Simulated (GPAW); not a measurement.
# What local fields do to CsBr

CsBr in the cubic space group Pm3̄m, a = 4.286 Å. GPAW computed the response with PBE, in the random-phase approximation with local fields, on a mesh of 8 × 8 × 8 k-points, with Lorentzian lines of 0.30 eV full width, widened afterwards by a Gaussian of 0.44 eV to dampen the ripples of the k-mesh.

The dashed curve comes from the same bands and matrix elements, but takes the inner field as uniform.

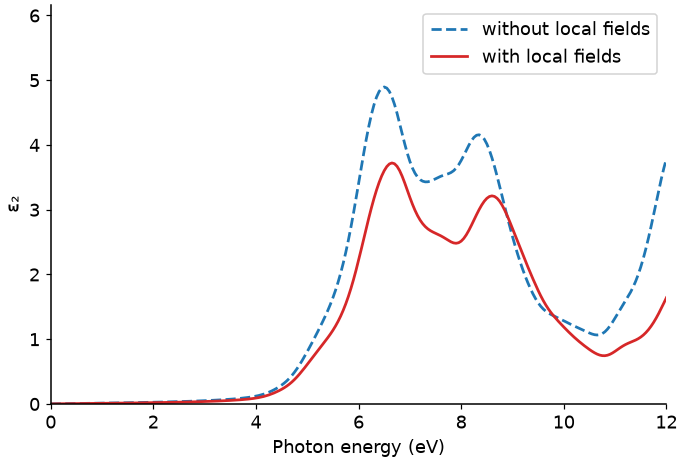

Local fields take the electrons' dielectric constant ε∞ from 3.36 to 2.84, a change of −15.7 %. Over the range shown they shrink the area under ε₂ by 25 %. The tallest peak of ε₂ stays near 6.7 eV while its height goes from 4.89 to 3.72.

Weak waves in the curves can still stem from the k-mesh. No excitons are included, and in a crystal with so wide a gap they dominate the measured onset. PBE as a rule gives too small a gap, so direct absorption probably starts at a higher energy in the real crystal.

Measured cost of this study's runs, whether or not they are used above (GPAW, PBE, CsBr, 2 atoms, cutoff 500 eV), all on 1 thread of Arm Neoverse V1, shared host:

| run | k-mesh | local-field cutoff | wall time |
| --- | --- | --- | --- |
| SCF | 5×5×5 | – | 4.6 s |
| states at fixed density | 8×8×8 | – | 3.1 min |
| dielectric function | 8×8×8 | 60 eV | 15 s |

Each time is that of one step. Some steps read the files of earlier runs, which need not all be listed here.
